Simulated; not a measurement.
# ScAl: a two-dimensional strain map

The task, for ScAl: map the energy over biaxial and axial strain.

Computed with an electronic-structure code (DFT PBEsol, scalar-relativistic, plane waves, PAW, unless a step's input says otherwise).

1 further run of the same task is left out (it didn't finish).

## Step 1: The structure to begin with

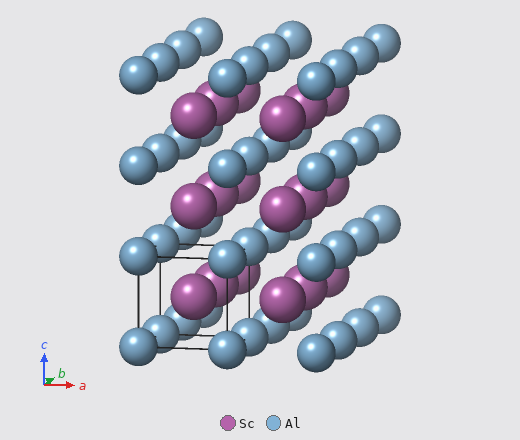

Start, viewed slightly off an axis; scandium pink, aluminium light blue. 2×3×3 cells are drawn. Atoms on the faces are drawn again on the opposite ones.

As a file:

```xyz
2
Lattice="3.3703 0.0000 0.0000 0.0000 3.3703 0.0000 0.0000 0.0000 3.3703" Properties=species:S:1:pos:R:3 pbc="T T T"
Sc    1.6852    1.6852    1.6852
Al    0.0000    0.0000    0.0000
```

It goes back to an entry of the Materials Project, which need not be the stable form.

No relaxation comes first: the listed cell is the starting point.

## Step 2: Zero of energy

The reference gives a free energy of -2636.8501 eV, pressure -1.77 GPa, largest force 0.000 eV/Å and gap on the mesh none (metal). It was computed beforehand with the settings of the runs below.

## Step 3: Next: a two-dimensional strain map

The cell is strained by p along both x and y and by q along z, with fractional coordinates fixed.

## Step 4: At p = -0.050, q = -0.050

input.yaml reads:

```yaml
crystal:
  lattice:
    - [3.2018315215, 0.0, 0.0]
    - [0.0, 3.2018315215, 0.0]
    - [0.0, 0.0, 3.2018315215]
  atoms:
    - { symbol: Sc, position: [0.5, 0.5, 0.5] }
    - { symbol: Al, position: [0.0, 0.0, 0.0] }
basis:
  ecutwfc: 420
kpoints:
  mp_grid: { grid: [14, 14, 14] }
hamiltonian:
  xc: pbesol
scf:
  occupations: { method: gaussian, width: 0.15 }
output:
  forces: true
  stress: true
  eigenvalues: true
```

On the command line:

```sh
dft run input.yaml --threads 1 --pin off --max-ram 2560MiB --backend cpu --events-out ev --progress --plain --runs-dir out
```

Log (excerpt; [...] marks lines left out):

```text
Warning: RAYON_NUM_THREADS=1 ignored (pool sized by the plan → 1); use --threads N
[...]
Pseudopotentials: kind: paw
Pseudopotential: Sc, paw, valence charge 11, recommended cutoff 420 eV (normal), Sc.paw
Pseudopotential: Al, paw, valence charge 3, recommended cutoff 420 eV (normal), Al.paw
Functional definition: PBEsol
[...]
Crystal: 2 atoms, lattice volume = 32.824 Å³
Basis set: ecut = 420 eV, 619 PW (Γ), exchange–correlation on 48×48×48 points (8 copies of the dense FFT grid, shifted against one another)
Bands: 11, of which v1, the nominal top of the filled ones, is band 7 counted from 1 (6 counted from 0)
Symmetry: 48 space group operations
Space group: Pm-3m (ITA 221), of the structure as read, at distance tolerance 3.2e-5 Å
[...]
SCF converged after 6 iterations
Free energy (F): -2636.677000 eV
[...]
E sigma→0 (E₀):  -2636.673475 eV
Entropy (-TS):   -0.007051 eV (-3.525 meV/atom)
Fermi energy:    11.373786 eV
[...]
--- Forces (eV/Å), atoms counted from 1 ---
  atom   1  Sc     0.00000000    -0.00000000     0.00000000
  atom   2  Al    -0.00000000    -0.00000000     0.00000000
[...]
--- Stress (GPa, compression-positive) ---
       13.837209      -0.000000       0.000000
        0.000000      13.837209       0.000000
        0.000000       0.000000      13.837209
  P = ⅓ Tr σ = 13.8372 GPa (138.372 kbar)
--- Band table (eV; the first three rows and the last of 120) ---
  k-point 0: bands = ["-37.3996", "-16.0691", "-16.0691", "-16.0691", "2.3638", "10.4272", "10.4272", "14.5742", "14.5742", "14.5742", "15.8408"]
[...]
```

It took 5.4 s on 1 thread of Intel Xeon at 2.50GHz (Skylake/Cascade Lake), shared host; peak memory 0.35 GiB.

## Step 5: Variant: mp_grid.grid [18, 18, 18]

input.yaml: that of step 4 with these lines changed.

```diff
@@ -11,3 +11,3 @@
 kpoints:
-  mp_grid: { grid: [14, 14, 14] }
+  mp_grid: { grid: [18, 18, 18] }
 hamiltonian:
@@ -18,3 +18,3 @@
   forces: true
+  eigenvalues: true
   stress: true
-  eigenvalues: true
```

On the command line:

```sh
dft run input.yaml --threads 1 --pin off --max-ram 2560MiB --backend cpu --events-out ev --progress --plain --runs-dir out
```

Log (excerpt; [...] marks lines left out):

```text
Warning: RAYON_NUM_THREADS=1 ignored (pool sized by the plan → 1); use --threads N
[...]
[... 4 set-up lines as earlier in the session ...]
[...]
Crystal: 2 atoms, lattice volume = 32.824 Å³
[...]
  atom   1  Sc     0.00000000     0.00000000     0.00000000
  atom   2  Al    -0.00000000    -0.00000000     0.00000000
[...]
--- Stress (GPa, compression-positive) ---
       13.853854       0.000000       0.000000
        0.000000      13.853854      -0.000000
        0.000000      -0.000000      13.853854
  P = ⅓ Tr σ = 13.8539 GPa (138.539 kbar)
--- Band table (eV; the first three rows and the last of 220) ---
  k-point 0: bands = ["-37.4010", "-16.0705", "-16.0705", "-16.0705", "2.3641", "10.4266", "10.4266", "14.5732", "14.5732", "14.5732", "15.8411"]
[...]
```

Wall time 8 s (1 thread of Intel Xeon at 2.50GHz (Skylake/Cascade Lake), shared host); peak memory 0.39 GiB.

| run | ending | energy change | pressure (GPa) | gap (eV) | force (eV/Å) | cycles | time |
| --- | --- | --- | --- | --- | --- | --- | --- |
| step 4 | converged | 0 | 13.8 | 0.00 | 0.00 | 6 | 5.4 s |
| variant | converged | +0.2 meV/atom | 13.9 | 0.00 | 0.00 | 6 | 8 s |

Changing the k-point mesh leaves the energy as it was (+0.2 meV/atom). Cost: 8 s against 5.4 s.

## Step 6: Point p = -0.050, q = 0.000

input.yaml: that of step 4 with these lines changed.

```diff
@@ -4,3 +4,3 @@
     - [0.0, 3.2018315215, 0.0]
-    - [0.0, 0.0, 3.2018315215]
+    - [0.0, 0.0, 3.37034897]
   atoms:
```

On the command line:

```sh
dft run input.yaml --threads 1 --pin off --max-ram 2560MiB --backend cpu --events-out ev --progress --plain --runs-dir out
```

Log (excerpt; [...] marks lines left out):

```text
[...]
SCF converged after 6 iterations
Free energy (F): -2636.786036 eV
[...]
E sigma→0 (E₀):  -2636.782331 eV
Entropy (-TS):   -0.007410 eV (-3.705 meV/atom)
Fermi energy:    10.728880 eV
[...]
--- Forces (eV/Å), atoms counted from 1 ---
  atom   1  Sc     0.00000000     0.00000000     0.00000000
  atom   2  Al    -0.00000000    -0.00000000     0.00000000
[...]
--- Stress (GPa, compression-positive) ---
        8.143708       0.000000       0.000000
        0.000000       8.143708       0.000000
        0.000000       0.000000       6.803936
  P = ⅓ Tr σ = 7.6971 GPa (76.971 kbar)
--- Band table (eV; the first three rows and the last of 288) ---
  k-point 0: bands = ["-38.1878", "-16.9084", "-16.8339", "-16.8339", "1.9050", "9.8018", "9.9669", "13.6843", "13.6843", "13.9715", "14.1073"]
[...]
```

It took 13 s on 1 thread of Intel Xeon at 2.50GHz (Skylake/Cascade Lake), shared host; peak memory 0.41 GiB.

## Step 7: Changing settings: ecutwfc 700 eV, accuracy medium

input.yaml: that of step 6 with these lines changed.

```diff
@@ -9,3 +9,3 @@
 basis:
-  ecutwfc: 420
+  ecutwfc: "700 eV"
 kpoints:
@@ -18,3 +18,4 @@
   forces: true
+  eigenvalues: true
   stress: true
-  eigenvalues: true
+accuracy: medium
```

On the command line:

```sh
dft run input.yaml --threads 1 --pin off --max-ram 2560MiB --backend cpu --events-out ev --progress --plain --runs-dir out
```

Log (excerpt; [...] marks lines left out):

```text
Warning: RAYON_NUM_THREADS=1 ignored (pool sized by the plan → 1); use --threads N
[...]
[... 4 set-up lines as earlier in the session ...]
[...]
Crystal: 2 atoms, lattice volume = 34.552 Å³
[...]
  atom   1  Sc     0.00000000    -0.00000000     0.00000000
  atom   2  Al    -0.00000000     0.00000000     0.00000000
[...]
--- Stress (GPa, compression-positive) ---
        8.141498       0.000000       0.000000
        0.000000       8.141498       0.000000
        0.000000       0.000000       6.801329
  P = ⅓ Tr σ = 7.6948 GPa (76.948 kbar)
--- Band table (eV; the first three rows and the last of 288) ---
  k-point 0: bands = ["-38.1881", "-16.9085", "-16.8341", "-16.8341", "1.9049", "9.8017", "9.9667", "13.6842", "13.6842", "13.9714", "14.1071"]
[...]
```

Run time: 25 s. Hardware: 1 thread of Intel Xeon at 2.50GHz (Skylake/Cascade Lake), shared host; peak memory 0.53 GiB.

| run | ending | energy change | pressure (GPa) | gap (eV) | force (eV/Å) | cycles | time |
| --- | --- | --- | --- | --- | --- | --- | --- |
| step 6 | converged | 0 | 7.7 | 0.00 | 0.00 | 6 | 13 s |
| variant | converged | -0.6 meV/atom | 7.7 | 0.00 | 0.00 | 6 | 25 s |

Changing the cutoff and accuracy level moves the energy by -0.6 meV/atom. Cost: 25 s against 13 s.

## Step 8: p = -0.050, q = 0.050

input.yaml: that of step 6 with these lines changed.

```diff
@@ -4,3 +4,3 @@
     - [0.0, 3.2018315215, 0.0]
-    - [0.0, 0.0, 3.37034897]
+    - [0.0, 0.0, 3.5388664185]
   atoms:
```

On the command line:

```sh
dft run input.yaml --threads 1 --pin off --max-ram 2560MiB --backend cpu --events-out ev --progress --plain --runs-dir out
```

Log (excerpt; [...] marks lines left out):

```text
[...]
SCF converged after 6 iterations
Free energy (F): -2636.832416 eV
[...]
E sigma→0 (E₀):  -2636.827838 eV
Entropy (-TS):   -0.009155 eV (-4.577 meV/atom)
Fermi energy:    10.112868 eV
[...]
--- Forces (eV/Å), atoms counted from 1 ---
  atom   1  Sc     0.00000000     0.00000000     0.00000000
  atom   2  Al     0.00000000     0.00000000     0.00000000
[...]
--- Stress (GPa, compression-positive) ---
        3.263731       0.000000       0.000000
        0.000000       3.263731       0.000000
        0.000000       0.000000       2.266467
  P = ⅓ Tr σ = 2.9313 GPa (29.313 kbar)
--- Band table (eV; the first three rows and the last of 288) ---
  k-point 0: bands = ["-38.9167", "-17.6656", "-17.5426", "-17.5426", "1.4925", "9.2145", "9.5274", "12.6100", "12.9025", "12.9025", "13.3958"]
[...]
```

Run time: 13 s. Hardware: 1 thread of Intel Xeon at 2.50GHz (Skylake/Cascade Lake), shared host; peak memory 0.42 GiB.

## Step 9: Changed: occupations.method cold, occupations.width 0.001, scf.algorithm density_mixing

input.yaml: that of step 8 with these lines changed.

```diff
@@ -15,6 +15,7 @@
 scf:
-  occupations: { method: gaussian, width: 0.15 }
+  occupations: { method: cold, width: 0.001 }
+  algorithm: density_mixing
 output:
   forces: true
+  eigenvalues: true
   stress: true
-  eigenvalues: true
```

On the command line:

```sh
dft run input.yaml --threads 1 --pin off --max-ram 2560MiB --backend cpu --events-out ev --progress --plain --runs-dir out
```

Log (excerpt; [...] marks lines left out):

```text
Warning: RAYON_NUM_THREADS=1 ignored (pool sized by the plan → 1); use --threads N
[...]
[... 4 set-up lines as earlier in the session ...]
[...]
Crystal: 2 atoms, lattice volume = 36.279 Å³
[...]
  atom   1  Sc     0.00000000     0.00000000     0.00000000
  atom   2  Al     0.00000000     0.00000000     0.00000000
[...]
--- Stress (GPa, compression-positive) ---
        3.079958       0.000000       0.000000
        0.000000       3.079958       0.000000
        0.000000       0.000000       2.552925
  P = ⅓ Tr σ = 2.9043 GPa (29.043 kbar)
--- Band table (eV; the first three rows and the last of 288) ---
  k-point 0: bands = ["-38.9172", "-17.6654", "-17.5435", "-17.5435", "1.4930", "9.2146", "9.5268", "12.6109", "12.9021", "12.9021", "13.3950"]
[...]
```

Run time: 12 s. Hardware: 1 thread of Intel Xeon at 2.50GHz (Skylake/Cascade Lake), shared host; peak memory 0.42 GiB.

| run | ending | energy change | pressure (GPa) | gap (eV) | force (eV/Å) | cycles | time |
| --- | --- | --- | --- | --- | --- | --- | --- |
| step 8 | converged | 0 | 2.9 | 0.00 | 0.00 | 6 | 13 s |
| variant | converged | +0.1 meV/atom (σ→0) | 2.9 | 0.00 | 0.00 | 5 | 12 s |

Changing the smearing and solver hardly moves the energy: +0.1 meV/atom. Cost: 5 SCF cycles against 6.

## Step 10: Point p = 0.000, q = -0.050

input.yaml: that of step 8 with these lines changed.

```diff
@@ -2,5 +2,5 @@
   lattice:
-    - [3.2018315215, 0.0, 0.0]
-    - [0.0, 3.2018315215, 0.0]
-    - [0.0, 0.0, 3.5388664185]
+    - [3.37034897, 0.0, 0.0]
+    - [0.0, 3.37034897, 0.0]
+    - [0.0, 0.0, 3.2018315215]
   atoms:
```

On the command line:

```sh
dft run input.yaml --threads 1 --pin off --max-ram 2560MiB --backend cpu --events-out ev --progress --plain --runs-dir out
```

Log (excerpt; [...] marks lines left out):

```text
[...]
SCF converged after 6 iterations
Free energy (F): -2636.840665 eV
[...]
E sigma→0 (E₀):  -2636.836610 eV
Entropy (-TS):   -0.008110 eV (-4.055 meV/atom)
Fermi energy:    10.117895 eV
[...]
--- Forces (eV/Å), atoms counted from 1 ---
  atom   1  Sc     0.00000000    -0.00000000     0.00000000
  atom   2  Al    -0.00000000    -0.00000000     0.00000000
[...]
--- Stress (GPa, compression-positive) ---
        1.916154       0.000000       0.000000
        0.000000       1.916154       0.000000
        0.000000       0.000000       3.740701
  P = ⅓ Tr σ = 2.5243 GPa (25.243 kbar)
--- Band table (eV; the first three rows and the last of 288) ---
  k-point 0: bands = ["-38.9516", "-17.6476", "-17.6476", "-17.5790", "1.4795", "9.2982", "9.4267", "12.8067", "13.1028", "13.1028", "13.6646"]
[...]
```

It took 18 s on 1 thread of Intel Xeon at 2.50GHz (Skylake/Cascade Lake), shared host; peak memory 0.42 GiB.

## Step 11: Point p = 0.000, q = 0.050

input.yaml: that of step 10 with these lines changed.

```diff
@@ -4,3 +4,3 @@
     - [0.0, 3.37034897, 0.0]
-    - [0.0, 0.0, 3.2018315215]
+    - [0.0, 0.0, 3.5388664185]
   atoms:
```

On the command line:

```sh
dft run input.yaml --threads 1 --pin off --max-ram 2560MiB --backend cpu --events-out ev --progress --plain --runs-dir out
```

Log (excerpt; [...] marks lines left out):

```text
[...]
SCF converged after 7 iterations
Free energy (F): -2636.805940 eV
[...]
E sigma→0 (E₀):  -2636.801039 eV
Entropy (-TS):   -0.009802 eV (-4.901 meV/atom)
Fermi energy:    8.990004 eV
[...]
--- Forces (eV/Å), atoms counted from 1 ---
  atom   1  Sc     0.00000000    -0.00000000     0.00000000
  atom   2  Al    -0.00000000     0.00000000     0.00000000
[...]
--- Stress (GPa, compression-positive) ---
       -4.782446       0.000000       0.000000
        0.000000      -4.782446       0.000000
        0.000000       0.000000      -5.384247
  P = ⅓ Tr σ = -4.9830 GPa (-49.830 kbar)
--- Band table (eV; the first three rows and the last of 288) ---
  k-point 0: bands = ["-40.3829", "-19.0894", "-19.0390", "-19.0390", "0.7281", "8.3271", "8.4500", "11.4889", "11.4889", "11.7107", "11.8068"]
[...]
```

Wall time 15 s (1 thread of Intel Xeon at 2.50GHz (Skylake/Cascade Lake), shared host); peak memory 0.42 GiB.

## Step 12: At p = 0.050, q = -0.050

input.yaml: that of step 11 with these lines changed.

```diff
@@ -2,5 +2,5 @@
   lattice:
-    - [3.37034897, 0.0, 0.0]
-    - [0.0, 3.37034897, 0.0]
-    - [0.0, 0.0, 3.5388664185]
+    - [3.5388664185, 0.0, 0.0]
+    - [0.0, 3.5388664185, 0.0]
+    - [0.0, 0.0, 3.2018315215]
   atoms:
```

On the command line:

```sh
dft run input.yaml --threads 1 --pin off --max-ram 2560MiB --backend cpu --events-out ev --progress --plain --runs-dir out
```

Log (excerpt; [...] marks lines left out):

```text
Warning: RAYON_NUM_THREADS=1 ignored (pool sized by the plan → 1); use --threads N
[...]
[... 4 set-up lines as earlier in the session ...]
[...]
Crystal: 2 atoms, lattice volume = 40.098 Å³
[...]
  atom   1  Sc     0.00000000     0.00000000     0.00000000
  atom   2  Al     0.00000000     0.00000000     0.00000000
[...]
--- Stress (GPa, compression-positive) ---
       -5.661250       0.000000       0.000000
        0.000000      -5.661250       0.000000
        0.000000       0.000000      -2.615627
  P = ⅓ Tr σ = -4.6460 GPa (-46.460 kbar)
--- Band table (eV; the first three rows and the last of 288) ---
  k-point 0: bands = ["-40.3479", "-19.0515", "-19.0515", "-18.9418", "0.7385", "8.3042", "8.4733", "11.2709", "11.7968", "11.7968", "11.8155"]
[...]
```

Run time: 14 s. Hardware: 1 thread of Intel Xeon at 2.50GHz (Skylake/Cascade Lake), shared host; peak memory 0.43 GiB.

## Step 13: At p = 0.050, q = 0.000

input.yaml: that of step 12 with these lines changed.

```diff
@@ -4,3 +4,3 @@
     - [0.0, 3.5388664185, 0.0]
-    - [0.0, 0.0, 3.2018315215]
+    - [0.0, 0.0, 3.37034897]
   atoms:
```

On the command line:

```sh
dft run input.yaml --threads 1 --pin off --max-ram 2560MiB --backend cpu --events-out ev --progress --plain --runs-dir out
```

Log (excerpt; [...] marks lines left out):

```text
[...]
SCF converged after 6 iterations
Free energy (F): -2636.724529 eV
[...]
E sigma→0 (E₀):  -2636.719091 eV
Entropy (-TS):   -0.010878 eV (-5.439 meV/atom)
Fermi energy:    8.461035 eV
[...]
--- Forces (eV/Å), atoms counted from 1 ---
  atom   1  Sc     0.00000000     0.00000000     0.00000000
  atom   2  Al    -0.00000000    -0.00000000     0.00000000
[...]
--- Stress (GPa, compression-positive) ---
       -7.944708       0.000000       0.000000
        0.000000      -7.944708       0.000000
        0.000000       0.000000      -6.957906
  P = ⅓ Tr σ = -7.6158 GPa (-76.158 kbar)
--- Band table (eV; the first three rows and the last of 288) ---
  k-point 0: bands = ["-41.0511", "-19.7376", "-19.7376", "-19.6906", "0.3958", "7.8896", "7.9754", "10.7434", "10.9710", "10.9710", "11.4606"]
[...]
```

Wall time 15 s (1 thread of Intel Xeon at 2.50GHz (Skylake/Cascade Lake), shared host); peak memory 0.43 GiB.

## Step 14: Variant: dispersion d4

input.yaml: that of step 13 with these lines changed.

```diff
@@ -14,2 +14,3 @@
   xc: pbesol
+  dispersion: d4
 scf:
@@ -18,3 +19,3 @@
   forces: true
+  eigenvalues: true
   stress: true
-  eigenvalues: true
```

On the command line:

```sh
dft run input.yaml --threads 1 --pin off --max-ram 2560MiB --backend cpu --events-out ev --progress --plain --runs-dir out
```

Log (excerpt; [...] marks lines left out):

```text
Warning: RAYON_NUM_THREADS=1 ignored (pool sized by the plan → 1); use --threads N
[...]
[... 4 set-up lines as earlier in the session ...]
[...]
Crystal: 2 atoms, lattice volume = 42.209 Å³
[...]
  atom   1  Sc     0.00000000     0.00000000     0.00000000
  atom   2  Al    -0.00000000     0.00000000     0.00000000
[...]
--- Stress (GPa, compression-positive) ---
       -9.217678       0.000000       0.000000
        0.000000      -9.217678       0.000000
        0.000000       0.000000      -8.224216
  P = ⅓ Tr σ = -8.8865 GPa (-88.865 kbar)
--- Band table (eV; the first three rows and the last of 288) ---
  k-point 0: bands = ["-41.0511", "-19.7376", "-19.7376", "-19.6906", "0.3958", "7.8896", "7.9754", "10.7434", "10.9710", "10.9710", "11.4606"]
[...]
```

Wall time 12 s (1 thread of Intel Xeon at 2.50GHz (Skylake/Cascade Lake), shared host); peak memory 0.43 GiB.

| run | ending | energy change | pressure (GPa) | gap (eV) | force (eV/Å) | cycles | time |
| --- | --- | --- | --- | --- | --- | --- | --- |
| step 13 | converged | 0 | -7.6 | 0.00 | 0.00 | 6 | 15 s |
| variant | converged | -168.9 meV/atom (offset of the dispersion model) | -8.9 | 0.00 | 0.00 | 6 | 12 s |

Changing the dispersion term moves the energy by -168.9 meV/atom, and the pressure goes from -7.6 to -8.9 GPa. The dispersion term adds attraction between atoms and pulls the pressure down.

## Step 15: At p = 0.050, q = 0.050

input.yaml: that of step 13 with these lines changed.

```diff
@@ -4,3 +4,3 @@
     - [0.0, 3.5388664185, 0.0]
-    - [0.0, 0.0, 3.37034897]
+    - [0.0, 0.0, 3.5388664185]
   atoms:
```

On the command line:

```sh
dft run input.yaml --threads 1 --pin off --max-ram 2560MiB --backend cpu --events-out ev --progress --plain --runs-dir out
```

Log (excerpt; [...] marks lines left out):

```text
Warning: RAYON_NUM_THREADS=1 ignored (pool sized by the plan → 1); use --threads N
[...]
[... 4 set-up lines as earlier in the session ...]
[...]
Crystal: 2 atoms, lattice volume = 44.319 Å³
[...]
  atom   1  Sc     0.00000000    -0.00000000    -0.00000000
  atom   2  Al    -0.00000000    -0.00000000     0.00000000
[...]
--- Stress (GPa, compression-positive) ---
       -9.783541       0.000000       0.000000
       -0.000000      -9.783541       0.000000
        0.000000       0.000000      -9.783541
  P = ⅓ Tr σ = -9.7835 GPa (-97.835 kbar)
--- Band table (eV; the first three rows and the last of 120) ---
  k-point 0: bands = ["-41.6950", "-20.3647", "-20.3647", "-20.3647", "0.0845", "7.4992", "7.4992", "10.2467", "10.2467", "10.2467", "11.1381"]
[...]
```

Run time: 7.5 s. Hardware: 1 thread of Intel Xeon at 2.50GHz (Skylake/Cascade Lake), shared host; peak memory 0.37 GiB.

## Step 16: Point p = -0.050, q = -0.025

input.yaml: that of step 15 with these lines changed.

```diff
@@ -2,5 +2,5 @@
   lattice:
-    - [3.5388664185, 0.0, 0.0]
-    - [0.0, 3.5388664185, 0.0]
-    - [0.0, 0.0, 3.5388664185]
+    - [3.2018315215, 0.0, 0.0]
+    - [0.0, 3.2018315215, 0.0]
+    - [0.0, 0.0, 3.2860902458]
   atoms:
```

On the command line:

```sh
dft run input.yaml --threads 1 --pin off --max-ram 2560MiB --backend cpu --events-out ev --progress --plain --runs-dir out
```

Log (excerpt; [...] marks lines left out):

```text
[...]
SCF converged after 6 iterations
Free energy (F): -2636.740949 eV
[...]
E sigma→0 (E₀):  -2636.737331 eV
Entropy (-TS):   -0.007235 eV (-3.618 meV/atom)
Fermi energy:    11.047030 eV
[...]
--- Forces (eV/Å), atoms counted from 1 ---
  atom   1  Sc     0.00000000     0.00000000     0.00000000
  atom   2  Al    -0.00000000    -0.00000000     0.00000000
[...]
--- Stress (GPa, compression-positive) ---
       10.848040       0.000000       0.000000
        0.000000      10.848040       0.000000
        0.000000       0.000000      10.008859
  P = ⅓ Tr σ = 10.5683 GPa (105.683 kbar)
--- Band table (eV; the first three rows and the last of 288) ---
  k-point 0: bands = ["-37.8011", "-16.4993", "-16.4588", "-16.4588", "2.1283", "10.1095", "10.1941", "14.1148", "14.1148", "14.2695", "14.9418"]
[...]
```

It took 13 s on 1 thread of Intel Xeon at 2.50GHz (Skylake/Cascade Lake), shared host; peak memory 0.41 GiB.

## Step 17: At p = -0.050, q = 0.025

input.yaml: that of step 16 with these lines changed.

```diff
@@ -4,3 +4,3 @@
     - [0.0, 3.2018315215, 0.0]
-    - [0.0, 0.0, 3.2860902458]
+    - [0.0, 0.0, 3.4546076942]
   atoms:
```

On the command line:

```sh
dft run input.yaml --threads 1 --pin off --max-ram 2560MiB --backend cpu --events-out ev --progress --plain --runs-dir out
```

Log (excerpt; [...] marks lines left out):

```text
[...]
SCF converged after 6 iterations
Free energy (F): -2636.815321 eV
[...]
E sigma→0 (E₀):  -2636.811144 eV
Entropy (-TS):   -0.008353 eV (-4.177 meV/atom)
Fermi energy:    10.420831 eV
[...]
--- Forces (eV/Å), atoms counted from 1 ---
  atom   1  Sc     0.00000000    -0.00000000     0.00000000
  atom   2  Al    -0.00000000     0.00000000     0.00000000
[...]
--- Stress (GPa, compression-positive) ---
        5.663470       0.000000       0.000000
        0.000000       5.663470       0.000000
        0.000000       0.000000       4.176628
  P = ⅓ Tr σ = 5.1679 GPa (51.679 kbar)
--- Band table (eV; the first three rows and the last of 288) ---
  k-point 0: bands = ["-38.5590", "-17.2967", "-17.1943", "-17.1943", "1.6932", "9.5038", "9.7452", "13.2812", "13.2812", "13.3315", "13.6810"]
[...]
```

It took 13 s on 1 thread of Intel Xeon at 2.50GHz (Skylake/Cascade Lake), shared host; peak memory 0.41 GiB.

[end of part 1 of 3]
